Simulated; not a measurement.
# Zr₂Al in the zone of its parent lattice

Zr₂Al, hexagonal, space group P6₃/mmc (No. 194), with a = 4.900 Å and c = 5.936 Å. Its primitive cell is twice as large as that of a simpler lattice with three atoms a cell, if the elements that take turns on its sites are counted as one. Left: every level that holds over 1.5 % of a small-cell state at that k, drawn alike. Right: the same levels with an area in proportion to that share. Computed with r²SCAN (a plane-wave cutoff of 500 eV and 12 × 12 × 6 k-points). Zero is the Fermi level. Labels are those of the small cell's zone, taken as ideal.

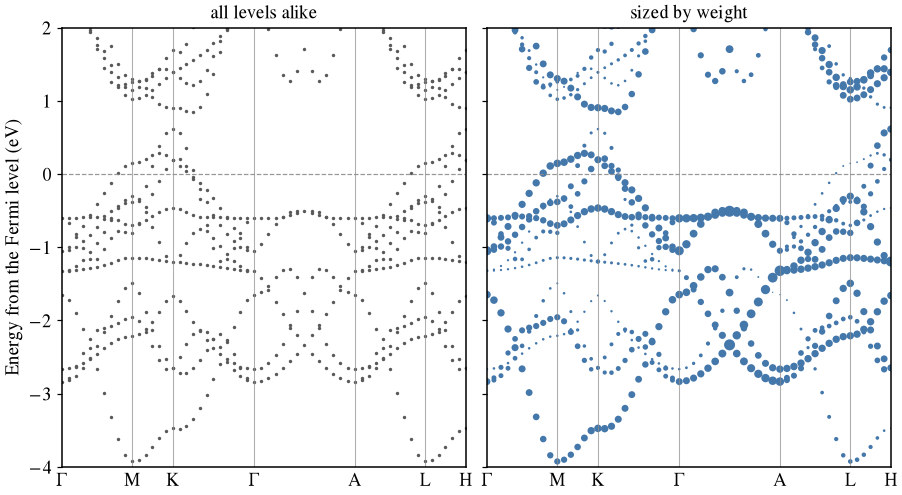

Between −4.0 eV and the Fermi level, 55 % of the weight lies in levels that hold at least 0.8 of a state (levels at one energy counted together), and 18 % in levels under half. Some bands run through, others break up into pieces. Deeper bands aren't counted, and may be mixed less or more.

Spin–orbit coupling is left out. The run says nothing on whether this crystal structure is the stable one.

Run time: 25 s on 4 threads of Intel Xeon Platinum 8259CL at 2.50GHz (Skylake/Cascade Lake), shared host (SCF, states at listed k-points, bands and DOS, r2SCAN, Zr2Al, 6 atoms, k-mesh 12×12×6, cutoff 500 eV, dense mesh 12×12×8).
